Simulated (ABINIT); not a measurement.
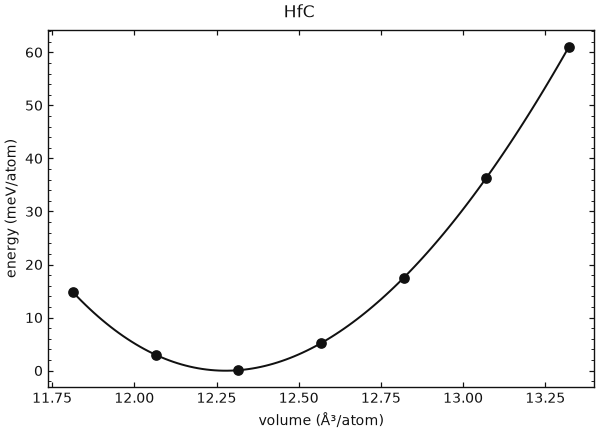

Plotted: energy against volume for HfC, space group Fm-3m (No. 225).

Structure:
```xyz
2
Lattice="0.0000 2.3250 2.3250 2.3250 0.0000 2.3250 2.3250 2.3250 0.0000" Properties=species:S:1:pos:R:3 pbc="T T T"
Hf    2.3250    2.3250    2.3250
C     0.0000    0.0000    0.0000
```

How it was computed, with ABINIT 10.8.3: plane-wave DFT, no spin polarisation; energies at scaled volumes of the given cell, shape and fractions fixed, counted from the fit's minimum, third-order Birch-Murnaghan fit. Level: WC.

```tsv
setting	value
k mesh	10×10×10
occupations	Fermi–Dirac
smearing width	0.05 eV
potentials	JTH PAW PBE v2.0
wave cutoff	625.9 eV
program settings	ecut fine grid 1224.51 eV
```

From this curve and the settings, what does the calculation give for the pressure at the same points?

The pressure falls from 10.14 GPa at volume 11.81 Å³/atom to −17.79 GPa at 13.32 Å³/atom, and changes sign near 12.26 Å³/atom.

```tsv
volume (Å³/atom)	pressure (GPa)
11.81	10.14
12.07	4.22
12.32	-1.13
12.57	-5.96
12.82	-10.33
13.07	-14.25
13.32	-17.79
```

Note: pressures at fixed basis lie under the slope of the energies.

A run of the WC equation of state behind this (2 atoms in its input) took 2.3 min of wall time on one thread of Intel Xeon Platinum 8259CL (Skylake/Cascade Lake). Launch command: `abinit run.abi > log 2>&1`. The host was shared, so the time is rough.
